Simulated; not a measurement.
# TlI: infrared lines

TlI in the cubic space group Pm3̄m, a = 4.065 Å. Zone-centre modes computed with LDA by linear response (a plane-wave cutoff of 420 eV and 6 × 6 × 6 k-points), at the computed lattice constants. Each line is drawn with a width of 4 cm⁻¹, chosen for the plot; the lines are those of transverse modes, and the longitudinal ones of polar modes lie higher.

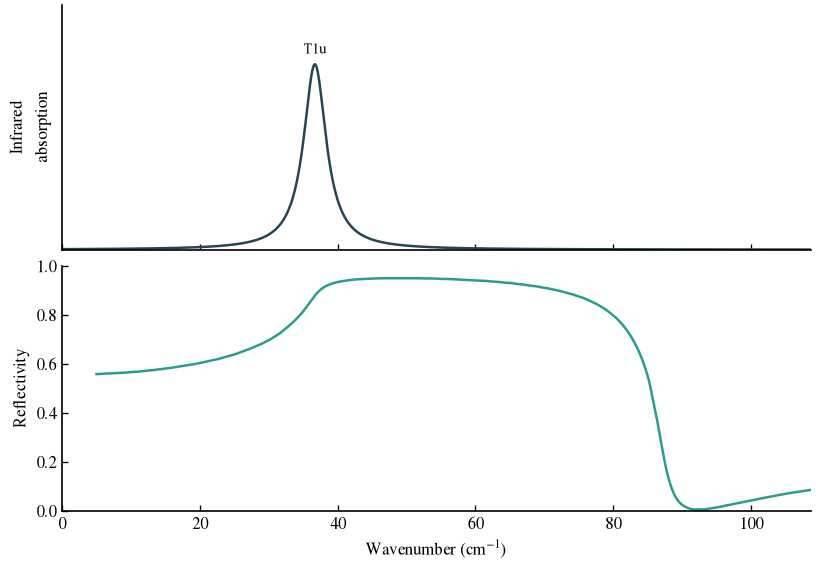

With two atoms in the primitive cell there are 3 optical modes. The two transverse ones lie at 36.7 cm⁻¹; the longitudinal one is lifted by its electric field. So soft a polar mode, at 37 cm⁻¹, depends strongly on volume and functional: the crystal is close to becoming ferroelectric. The vibrations raise the dielectric constant from 8.29 (electrons alone) to 47.0. By the Lyddane–Sachs–Teller relation the longitudinal partner of the single infrared mode then lies at 87 cm⁻¹. More than 80 % of the light is reflected from about 35 to 80 cm⁻¹: the reststrahlen band. The reflectivity treats each mode as an oscillator whose damping is assumed to be 2 % of its frequency.

Cost of the run (DFPT phonons, LDA, TlI, 2 atoms, k-mesh 6×6×6, cutoff 420 eV): 19 s of wall time on 2 threads of Intel Xeon 6975P-C (Granite Rapids), shared host.
